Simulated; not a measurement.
# Li3Pb: structure types compared, part 3 of 4

3 trial structures of Li3Pb are relaxed, then compared.

DFT PBE, scalar-relativistic, plane waves, PAW. The steps go on from the part before.

## 9. A first look at the start (candidate C)

Contents of input.yaml:

```yaml
crystal:
  lattice:
    - [4.1634775455, 0.0, 0.0]
    - [0.0, 4.1634775455, 0.0]
    - [0.0, 0.0, 4.1206828074]
  atoms:
    - { symbol: Li, position: [0.0, 0.5, 0.5] }
    - { symbol: Li, position: [0.5, 0.0, 0.5] }
    - { symbol: Li, position: [0.5, 0.5, 0.0] }
    - { symbol: Pb, position: [0.0, 0.0, 0.0] }
basis:
  ecutwfc: 420
kpoints:
  mp_grid: { grid: [4, 4, 4] }
hamiltonian:
  xc: pbe
scf:
  occupations: { method: gaussian, width: 0.1 }
  lower_state_search: "off"
output:
  forces: true
  stress: true
  eigenvalues: true
```

Launch:

```sh
$ dft run input.yaml --threads 1 --pin off --max-ram 2560MiB --backend cpu --events-out ev --progress --plain --runs-dir out
```

Standard output, shortened:

```text
[...]
SCF converged after 6 iterations
Free energy (F): -12521.596617 eV
[...]
E sigma→0 (E₀):  -12521.591514 eV
Entropy (-TS):   -0.010205 eV (-2.551 meV/atom)
Fermi energy:    6.147593 eV
[...]
--- Forces (eV/Å), atoms counted from 1 ---
  atom   1  Li     0.00000000    -0.00000000     0.00000000
  atom   2  Li     0.00000000     0.00000000     0.00000000
  atom   3  Li     0.00000000     0.00000000     0.00000000
[...]
--- Stress (GPa, compression-positive) ---
        2.905287       0.000000       0.000000
        0.000000       2.905287       0.000000
        0.000000       0.000000       3.201360
  P = ⅓ Tr σ = 3.0040 GPa (30.040 kbar)
--- Band table (eV; the first three rows and the last of 18) ---
  k-point 0: bands = ["-40.2789", "-40.2468", "-40.2364", "-10.4968", "-10.4967", "-10.4578", "-10.4573", "-10.4573", "-3.3082", "5.6835", "5.6835", "5.8295", "7.1538", "10.7113", "10.8031", "13.7539"]
[...]
```

It took 2.6 s on 1 thread of Arm Neoverse V1, shared host; peak memory 0.31 GiB.

From the probe: pressure 3.0 GPa, largest force 0.00 eV/Å, gap on this mesh none (metal). The gap decides the next run's mesh: 12×12×12 points.

## 10. Full relaxation (candidate C)

input.yaml: that of step 9 with these lines changed.

```diff
@@ -13,3 +13,3 @@
 kpoints:
-  mp_grid: { grid: [4, 4, 4] }
+  mp_grid: { grid: [12, 12, 12] }
 hamiltonian:
@@ -18,3 +18,2 @@
   occupations: { method: gaussian, width: 0.1 }
-  lower_state_search: "off"
 output:
@@ -23 +22,6 @@
   eigenvalues: true
+relax:
+  adjacent_minimum: "off"
+  f_tol: 0.01
+  max_steps: 80
+  cell: { stress_tol: 0.05 }
```

Launch:

```sh
$ dft run input.yaml --threads 1 --pin off --max-ram 2560MiB --backend cpu --events-out ev --progress --plain --runs-dir out
```

Standard output:

```text
Warning: RAYON_NUM_THREADS=1 ignored (pool sized by the plan → 1); use --threads N
[... 9 set-up lines as earlier in the session ...]
Crystal: 4 atoms, lattice volume = 71.430 Å³
Basis set: ecut = 420 eV, 1365 PW (Γ), exchange–correlation on 60×60×60 points (8 copies of the dense FFT grid, shifted against one another)
Bands: 16, of which v1, the nominal top of the filled ones, is band 12 counted from 1 (11 counted from 0)
[... 1 set-up line as earlier in the session ...]
Space group: P4/mmm (ITA 123), of the structure as read, at distance tolerance 4.1e-5 Å
k-points: 196 of 1728
[... 8 set-up lines as earlier in the session ...]
SCF iter   1: F=—  HF=-12521.392445 eV  |F-HF|=—  |Δ(HF+E_count)|=         —  Δρ=1.91e-3  dr2=6.89e-3  ethr=1.77e-3  ⟨swp⟩=5.9  Hψ=15851  notcnv=0
preconditioner: auto → Kerker (q_TF=auto, 2.259 Å⁻¹)  [metal: Δε(μ)=0.014 eV  Ē_g=14.798 eV  σ=0.100 eV  W_gap=0.08  n_scr=18 (ndim 8)  ℏωp=18.1 eV  f_vac=0.000  D(μ)=1.85/eV (n_scr^D=18)]
SCF iter   2: F=—  HF=-12521.390304 eV  |F-HF|=—  |Δ(HF+E_count)|=   2.14e-3  Δρ=1.32e-3  dr2=4.27e-3  ethr=3.00e-5  ⟨swp⟩=1.3  Hψ=4982  notcnv=0
SCF iter   3: F=—  HF=-12521.389382 eV  |F-HF|=—  |Δ(HF+E_count)|=   9.22e-4  Δρ=4.84e-4  dr2=2.19e-4  ethr=1.86e-5  ⟨swp⟩=2.0  Hψ=3721  notcnv=0
SCF iter   4: F=—  HF=-12521.389244 eV  |F-HF|=—  |Δ(HF+E_count)|=   1.38e-4  Δρ=2.28e-4  dr2=8.49e-5  ethr=9.53e-7  ⟨swp⟩=2.0  Hψ=4229  notcnv=0
SCF iter   5: F=—  HF=-12521.389178 eV  |F-HF|=—  |Δ(HF+E_count)|=   6.58e-5  Δρ=1.03e-4  dr2=1.57e-5  ethr=3.69e-7  ⟨swp⟩=2.9  Hψ=4872  notcnv=0
SCF iter   6: F=—  HF=-12521.389174 eV  |F-HF|=—  |Δ(HF+E_count)|=   4.67e-6  Δρ=2.89e-5  dr2=1.34e-6  ethr=6.82e-8  ⟨swp⟩=2.8  Hψ=4732  notcnv=0
SCF iter   7: F=—  HF=-12521.389173 eV  |F-HF|=—  |Δ(HF+E_count)|=   4.75e-7  Δρ=1.07e-5  dr2=2.19e-7  ethr=5.84e-9  ⟨swp⟩=2.8  Hψ=4807  notcnv=0
SCF iter   8: F=-12521.389173 eV  HF=-12521.389173 eV  |F-HF|=1.48e-8  |Δ(HF+E_count)|=   7.96e-8  Δρ=2.88e-6  dr2=1.48e-8  ethr=4.35e-10  ⟨swp⟩=5.7  Hψ=10159  notcnv=0
SCF 1 converged in 8 iterations: F = -12521.389173 eV  dr2 = 1.48e-8
relax step   1: F+E_penalty+E_count = -12521.38917306 eV  Δ(F+E_penalty+E_count) = +0.000e0 eV  max|allowed force component| = 4.222e-30 eV/Å  Δτ_max = 0.0000 Å  P = +2.843 GPa  Ω = 71.430 Å³  (8 SCF iters, dr2 threshold 1.00e-7 eV, accepted)
Crystal: 4 atoms, lattice volume = 79.978 Å³
Basis set: ecut = 420 eV, 1559 PW (Γ), exchange–correlation on 60×60×60 points (8 copies of the dense FFT grid, shifted against one another)
[... 2 set-up lines as earlier in the session ...]
iter 1 solved again at ethr=2.22e-4 eV; its pass at ethr=3.10e-3 eV (dr2=5.10e-2 eV) is discarded
SCF iter   1: F=—  HF=-12521.466854 eV  |F-HF|=—  |Δ(HF+E_count)|=         —  Δρ=4.46e-3  dr2=5.25e-2  ethr=2.22e-4  ⟨swp⟩=1.0  Hψ=22389  notcnv=0
preconditioner: auto → Kerker (q_TF=auto, 2.217 Å⁻¹)  [metal: Δε(μ)=0.002 eV  Ē_g=14.633 eV  σ=0.100 eV  W_gap=0.01  n_scr=18 (ndim 8)  ℏωp=17.1 eV  f_vac=0.000  D(μ)=1.97/eV (n_scr^D=18)]
SCF iter   2: F=—  HF=-12521.454053 eV  |F-HF|=—  |Δ(HF+E_count)|=   1.28e-2  Δρ=2.65e-3  dr2=1.70e-2  ethr=2.22e-4  ⟨swp⟩=1.1  Hψ=3150  notcnv=0
SCF iter   3: F=—  HF=-12521.448643 eV  |F-HF|=—  |Δ(HF+E_count)|=   5.41e-3  Δρ=2.67e-4  dr2=7.19e-5  ethr=7.37e-5  ⟨swp⟩=2.0  Hψ=3640  notcnv=0
SCF iter   4: F=—  HF=-12521.448596 eV  |F-HF|=—  |Δ(HF+E_count)|=   4.70e-5  Δρ=9.61e-5  dr2=1.05e-5  ethr=3.13e-7  ⟨swp⟩=2.1  Hψ=5457  notcnv=0
SCF iter   5: F=—  HF=-12521.448595 eV  |F-HF|=—  |Δ(HF+E_count)|=   1.04e-6  Δρ=3.19e-5  dr2=1.23e-6  ethr=4.58e-8  ⟨swp⟩=2.5  Hψ=5202  notcnv=0
SCF iter   6: F=-12521.448594 eV  HF=-12521.448594 eV  |F-HF|=8.11e-8  |Δ(HF+E_count)|=   1.22e-7  Δρ=1.22e-5  dr2=1.25e-7  ethr=1.74e-9  ⟨swp⟩=6.0  Hψ=14888  notcnv=0
SCF 2 converged in 6 iterations: F = -12521.448594 eV  dr2 = 1.25e-7
relax step   2: F+E_penalty+E_count = -12521.44859438 eV  Δ(F+E_penalty+E_count) = -5.942e-2 eV  max|allowed force component| = 3.630e-30 eV/Å  Δτ_max = 0.0000 Å  P = -0.312 GPa  Ω = 79.978 Å³  energy of the carried Pulay correction = -4.927e-4 eV  (6 SCF iters, dr2 threshold 4.00e-7 eV, accepted)
Crystal: 4 atoms, lattice volume = 79.046 Å³
Basis set: ecut = 420 eV, 1543 PW (Γ), exchange–correlation on 60×60×60 points (8 copies of the dense FFT grid, shifted against one another)
iter 1 solved again at ethr=1.38e-6 eV; its pass at ethr=3.10e-3 eV (dr2=3.18e-4 eV) is discarded
SCF iter   1: F=—  HF=-12521.449939 eV  |F-HF|=—  |Δ(HF+E_count)|=         —  Δρ=4.37e-4  dr2=4.83e-4  ethr=1.38e-6  ⟨swp⟩=2.9  Hψ=19944  notcnv=0
eigensolver tolerance schedule calibrated: the retry pair's looser diagonalisation under-reported the residual by θ = 0.34 (0.10/decade); ethr = c·dr2/N_el runs at the constant in force after the calibration composes with the one it found (an armed cap, an earlier calibration), c = 9.6e-2
preconditioner: auto → Kerker (q_TF=auto, 2.221 Å⁻¹)  [metal: Δε(μ)=0.003 eV  Ē_g=14.471 eV  σ=0.100 eV  W_gap=0.02  n_scr=18 (ndim 8)  ℏωp=17.2 eV  f_vac=0.000  D(μ)=1.98/eV (n_scr^D=18)]
SCF iter   2: F=—  HF=-12521.449819 eV  |F-HF|=—  |Δ(HF+E_count)|=   1.20e-4  Δρ=2.59e-4  dr2=1.54e-4  ethr=1.38e-6  ⟨swp⟩=1.8  Hψ=3490  notcnv=0
SCF iter   3: F=—  HF=-12521.449716 eV  |F-HF|=—  |Δ(HF+E_count)|=   1.03e-4  Δρ=2.70e-5  dr2=1.20e-6  ethr=6.44e-7  ⟨swp⟩=2.0  Hψ=3641  notcnv=0
SCF iter   4: F=-12521.449715 eV  HF=-12521.449715 eV  |F-HF|=9.30e-9  |Δ(HF+E_count)|=   3.45e-7  Δρ=9.82e-6  dr2=1.22e-7  ethr=1.32e-9  ⟨swp⟩=6.7  Hψ=16156  notcnv=0
SCF 3 converged in 4 iterations: F = -12521.449715 eV  dr2 = 1.22e-7
relax step   3: F+E_penalty+E_count = -12521.44971548 eV  Δ(F+E_penalty+E_count) = -1.121e-3 eV  max|allowed force component| = 2.491e-29 eV/Å  Δτ_max = 0.0000 Å  P = -0.044 GPa  Ω = 79.046 Å³  energy of the carried Pulay correction = -4.418e-4 eV  (4 SCF iters, dr2 threshold 3.17e-7 eV, accepted)
[... from here on, the SCF cycles and remarks between the steps are left out ...]
relax step   4: F+E_penalty+E_count = -12521.44981076 eV  Δ(F+E_penalty+E_count) = -9.527e-5 eV  max|allowed force component| = 7.889e-31 eV/Å  Δτ_max = 0.0000 Å  P = +0.008 GPa  Ω = 78.868 Å³  energy of the carried Pulay correction = -4.319e-4 eV  (4 SCF iters, dr2 threshold 2.50e-8 eV, accepted)
relax step   5: F+E_penalty+E_count = -12521.45036830 eV  Δ(F+E_penalty+E_count) = -5.575e-4 eV  max|allowed force component| = 1.815e-30 eV/Å  Δτ_max = 0.0000 Å  P = +0.169 GPa  Ω = 78.320 Å³  energy of the carried Pulay correction = -4.015e-4 eV  (5 SCF iters, dr2 threshold 1.09e-8 eV, accepted)
relax step   6: F+E_penalty+E_count = -12521.45157233 eV  Δ(F+E_penalty+E_count) = -1.204e-3 eV  max|allowed force component| = 7.889e-31 eV/Å  Δτ_max = 0.0000 Å  P = +0.314 GPa  Ω = 77.828 Å³  energy of the carried Pulay correction = -3.740e-4 eV  (4 SCF iters, dr2 threshold 1.74e-7 eV, accepted)
relax step   7: F+E_penalty+E_count = -12521.45397144 eV  Δ(F+E_penalty+E_count) = -2.399e-3 eV  max|allowed force component| = 2.376e-30 eV/Å  Δτ_max = 0.0000 Å  P = +0.390 GPa  Ω = 77.538 Å³  energy of the carried Pulay correction = -3.576e-4 eV  (4 SCF iters, dr2 threshold 4.00e-7 eV, accepted)
relax step   8: F+E_penalty+E_count = -12521.46739456 eV  Δ(F+E_penalty+E_count) = -1.342e-2 eV  max|allowed force component| = 1.775e-30 eV/Å  Δτ_max = 0.0000 Å  P = +0.120 GPa  Ω = 78.219 Å³  energy of the carried Pulay correction = -3.952e-4 eV  (5 SCF iters, dr2 threshold 4.00e-7 eV, accepted)
relax step   9: F+E_penalty+E_count = -12521.48037974 eV  Δ(F+E_penalty+E_count) = -1.299e-2 eV  max|allowed force component| = 2.114e-30 eV/Å  Δτ_max = 0.0000 Å  P = +0.881 GPa  Ω = 75.901 Å³  energy of the carried Pulay correction = -2.637e-4 eV  (5 SCF iters, dr2 threshold 4.00e-7 eV, accepted)
relax step  10: F+E_penalty+E_count = -12521.48586630 eV  Δ(F+E_penalty+E_count) = -5.487e-3 eV  max|allowed force component| = 7.285e-30 eV/Å  Δτ_max = 0.0000 Å  P = +1.206 GPa  Ω = 75.023 Å³  energy of the carried Pulay correction = -2.124e-4 eV  (5 SCF iters, dr2 threshold 4.00e-7 eV, accepted)
relax step  11: F+E_penalty+E_count = -12521.49919424 eV  Δ(F+E_penalty+E_count) = -1.333e-2 eV  max|allowed force component| = 6.138e-30 eV/Å  Δτ_max = 0.0000 Å  P = +0.045 GPa  Ω = 78.341 Å³  energy of the carried Pulay correction = -4.010e-4 eV  (5 SCF iters, dr2 threshold 4.00e-7 eV, accepted)
relax step  12: F+E_penalty+E_count = -12521.49929712 eV  Δ(F+E_penalty+E_count) = -1.029e-4 eV  max|allowed force component| = 2.379e-30 eV/Å  Δτ_max = 0.0000 Å  P = -0.003 GPa  Ω = 78.488 Å³  energy of the carried Pulay correction = -4.091e-4 eV  (5 SCF iters, dr2 threshold 1.90e-8 eV, accepted)
Basis set: ecut = 420 eV, 1557 PW (Γ), exchange–correlation on 64×64×50 points (8 copies of the dense FFT grid, shifted against one another)
[... 1 set-up line as earlier in the session ...]
iter 1 solved again at ethr=1.41e-6 eV; its pass at ethr=3.10e-3 eV (dr2=3.24e-4 eV) is discarded
SCF iter   1: F=—  HF=-12521.498910 eV  |F-HF|=—  |Δ(HF+E_count)|=         —  Δρ=5.21e-4  dr2=5.81e-6  ethr=1.41e-6  ⟨swp⟩=2.6  Hψ=22283  notcnv=0
preconditioner: auto → Kerker (q_TF=auto, 2.224 Å⁻¹)  [metal: Δε(μ)=0.036 eV  Ē_g=14.485 eV  σ=0.100 eV  W_gap=0.20  n_scr=18 (ndim 8)  ℏωp=17.3 eV  f_vac=0.000  D(μ)=1.53/eV (n_scr^D=6)]
SCF iter   2: F=—  HF=-12521.500026 eV  |F-HF|=—  |Δ(HF+E_count)|=   1.12e-3  Δρ=2.64e-4  dr2=1.49e-6  ethr=2.53e-8  ⟨swp⟩=2.0  Hψ=5415  notcnv=0
SCF iter   3: F=—  HF=-12521.500402 eV  |F-HF|=—  |Δ(HF+E_count)|=   3.76e-4  Δρ=9.14e-6  dr2=1.00e-7  ethr=6.50e-9  ⟨swp⟩=2.0  Hψ=5429  notcnv=0
SCF iter   4: F=—  HF=-12521.500402 eV  |F-HF|=—  |Δ(HF+E_count)|=   1.05e-7  Δρ=4.66e-6  dr2=3.07e-8  ethr=4.36e-10  ⟨swp⟩=1.0  Hψ=3137  notcnv=0
SCF iter   5: F=—  HF=-12521.500402 eV  |F-HF|=—  |Δ(HF+E_count)|=   1.68e-8  Δρ=9.84e-7  dr2=1.14e-9  ethr=1.33e-10  ⟨swp⟩=2.0  Hψ=3593  notcnv=0
SCF iter   6: F=—  HF=-12521.500402 eV  |F-HF|=—  |Δ(HF+E_count)|=  8.00e-11  Δρ=4.92e-7  dr2=4.52e-10  ethr=4.96e-12  ⟨swp⟩=2.0  Hψ=5392  notcnv=0
SCF iter   7: F=—  HF=-12521.500402 eV  |F-HF|=—  |Δ(HF+E_count)|=  6.55e-11  Δρ=1.92e-7  dr2=7.79e-11  ethr=1.96e-12  ⟨swp⟩=1.1  Hψ=3148  notcnv=0
SCF iter   8: F=-12521.500402 eV  HF=-12521.500402 eV  |F-HF|=0.00e0  |Δ(HF+E_count)|=  5.46e-12  Δρ=7.77e-8  dr2=1.16e-11  ethr=1.00e-12  ⟨swp⟩=4.5  Hψ=9392  notcnv=0
SCF 13 converged in 8 iterations: F = -12521.500402 eV  dr2 = 1.16e-11
relax step  13: F+E_penalty+E_count = -12521.50040247 eV  Δ(F+E_penalty+E_count) = -1.105e-3 eV  max|allowed force component| = 8.382e-31 eV/Å  Δτ_max = 0.0000 Å  P = +0.028 GPa  Ω = 78.488 Å³  stress off target by 3.89e-2 GPa  SCF on the basis re-selected at this cell (its energy is not comparable with the rows above)  (8 SCF iters)
basis re-selected at this cell: Δ(F+E_penalty+E_count) = -1.105e-3 eV, ΔP = +0.031 GPa vs the last step (what re-selecting the basis moved, of the pressure what is left beyond the Pulay correction that the steps carried, after the strain that the cell walked since its last selection, with what the two solves' SCF thresholds leave and, on support functions, any second-order correction that the steps lacked; it is no measure of the basis error at this ecutwfc). The dense FFT grid was sized anew with the basis: this SCF ran on 32×32×25 points, the steps before it on 30×30×30, so part of this shift can come from that change (see relax.cell in the input reference). This SCF's stress stands 3.89e-2 GPa from its target on what of the cell is left free (relax.cell.stress_tol is 5.00e-2 GPa) and its largest allowed force component is 8.38e-31 eV/Å (relax.f_tol is 1.00e-2 eV/Å): within both
SCF converged after 8 iterations
Free energy (F): -12521.500402 eV
Harris-Foulkes:  -12521.500402 eV  (|F-HF|=0.00e0)
Internal energy: -12521.492758 eV  (E = F + TS)
E sigma→0 (E₀):  -12521.496580 eV
Entropy (-TS):   -0.007645 eV (-1.911 meV/atom)
Fermi energy:    5.205887 eV
--- Per-component energies (eV) ---
  E_band       = -347.309046
  E_kinetic    = 356.120804
  E_local      = -1699.203454  (includes V_loc(G=0)·N_el)
  E_nonlocal   = 249.721317
  E_hartree    = 648.351706
  E_xc         = -251.728204
  E_vxc        = -172.678773  (∫ρ·V_xc dr)
  E_paw        = -10471.616999  (= ΣΔE_a)
  E_vpaw       = -377.972501  (= ΣTr[D̂ρ^β])
  E_aug_tail   = 0.000103  (compensation charges beyond the density's cutoff)
  E_ewald      = -1353.138030
  E_smearing   = -0.007645  (= −TS)
  E_closure    = 0.000000  (closes the sum)
  Σ components = -12521.500402   (vs F -12521.500402, Δ=0.00e0)
--- Forces (eV/Å), atoms counted from 1 ---
  atom   1  Li     0.00000000     0.00000000     0.00000000
  atom   2  Li     0.00000000     0.00000000     0.00000000
  atom   3  Li    -0.00000000    -0.00000000     0.00000000
  atom   4  Pb     0.00000000     0.00000000     0.00000000
  max |Σ_I F_I| component: 5.92e-31 eV/Å
--- Stress (GPa, compression-positive) ---
        0.038874       0.000000       0.000000
        0.000000       0.038874       0.000000
        0.000000       0.000000       0.006405
  P = ⅓ Tr σ = 0.0281 GPa (0.281 kbar)
--- Band table (eV; the first three rows and the last of 196) ---
  k-point 0: bands = ["-41.3611", "-41.1027", "-41.0974", "-11.3184", "-11.2140", "-11.2045", "-11.2045", "-11.1804", "-3.9225", "4.0865", "4.0865", "5.4930", "7.4811", "8.7869", "10.5932", "10.5932"]
  k-point 1: bands = ["-41.3610", "-41.1027", "-41.0974", "-11.3065", "-11.2138", "-11.2090", "-11.2090", "-11.1799", "-3.8637", "4.1722", "4.1722", "5.4478", "6.9899", "8.7811", "10.6686", "10.6686"]
  k-point 2: bands = ["-41.3608", "-41.1027", "-41.0973", "-11.2741", "-11.2215", "-11.2215", "-11.2133", "-11.1787", "-3.6914", "4.4258", "4.4258", "5.0341", "6.3815", "8.7651", "10.8771", "10.8771"]
  k-point 195: bands = ["-41.3598", "-41.0996", "-41.0996", "-11.2720", "-11.2720", "-11.1851", "-11.1774", "-11.1278", "-1.8649", "2.7107", "3.5351", "3.5351", "5.1292", "8.1326", "8.1326", "8.1705"]
--- Relaxed structure (12 steps of the walk, 12 accepted, 1 SCFs on fresh bases) ---
  F+E_penalty+E_count = -12521.50040247 eV   max|allowed force component| = 8.382e-31 eV/Å   (the final SCF, on the basis selected at the relaxed cell)
  cell:  # Å, volume = 78.4884 Å³
    - [4.6256269225184345, 8.696583672040353e-34, 0.0]
    - [1.2561731970724954e-33, 4.6256269225184345, 0.0]
    - [0.0, 0.0, 3.6682945201206114]
  atoms:
    - { symbol: Li, position: [4.180812831761297e-35, 0.5, 0.5] }
    - { symbol: Li, position: [0.5, 1.1378090027011111e-36, 0.5] }
    - { symbol: Li, position: [0.5, 0.5, 0.0] }
    - { symbol: Pb, position: [1.9944126042383717e-35, -2.8374641382496654e-36, 0.0] }
```

Wall time 3.4 min (1 thread of Arm Neoverse V1, shared host); peak memory 0.49 GiB.

The steps of the relaxation:

| step | energy from step 1 (eV/cell) | largest force component (eV/Å) | pressure (GPa) | volume (Å³) |
| --- | --- | --- | --- | --- |
| 1 | 0.0000 | 0.0000 | 2.84 | 71.43 |
| 2 | -0.0594 | 0.0000 | -0.31 | 79.98 |
| 3 | -0.0605 | 0.0000 | -0.04 | 79.05 |
| 4 | -0.0606 | 0.0000 | 0.01 | 78.87 |
| 5 | -0.0612 | 0.0000 | 0.17 | 78.32 |
| 6 | -0.0624 | 0.0000 | 0.31 | 77.83 |
| 7 | -0.0648 | 0.0000 | 0.39 | 77.54 |
| 8 | -0.0782 | 0.0000 | 0.12 | 78.22 |
| 9 | -0.0912 | 0.0000 | 0.88 | 75.90 |
| 10 | -0.0967 | 0.0000 | 1.21 | 75.02 |
| 11 | -0.1100 | 0.0000 | 0.05 | 78.34 |
| 12 | -0.1101 | 0.0000 | 0.00 | 78.49 |
| 13 | -0.1112 | 0.0000 | 0.03 | 78.49 |

Step 1 is the start. Step 13 repeats the geometry before it on a plane-wave basis chosen anew for that cell, so its energy need not be comparable with the rows above.

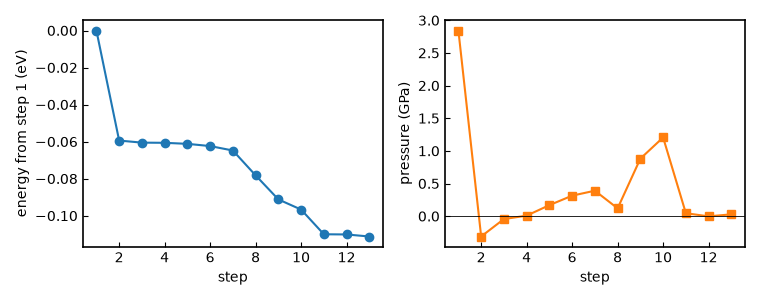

Energy and pressure along the relaxation.

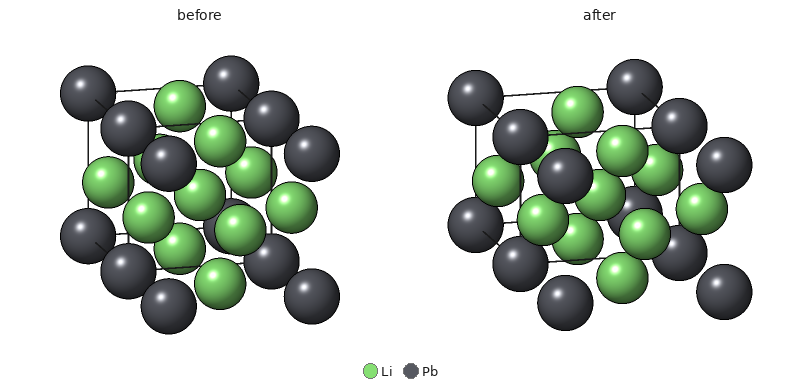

Before and after, at one scale.

|  | before | after | change |
| --- | --- | --- | --- |
| a (Å) | 4.163 | 4.626 | +11.1 % |
| b (Å) | 4.163 | 4.626 | +11.1 % |
| c (Å) | 4.121 | 3.668 | -11.0 % |
| volume (Å³/atom) | 17.86 | 19.62 | +9.9 % |
| shortest distance (Å) | 2.929 | 2.952 | +0.8 % |
| space group (0.01 Å) | P4/mmm | P4/mmm | same |

The run keeps the 16 symmetry operations of the start, so it could not have lowered the symmetry.

(Continued in part 4 of 4.)
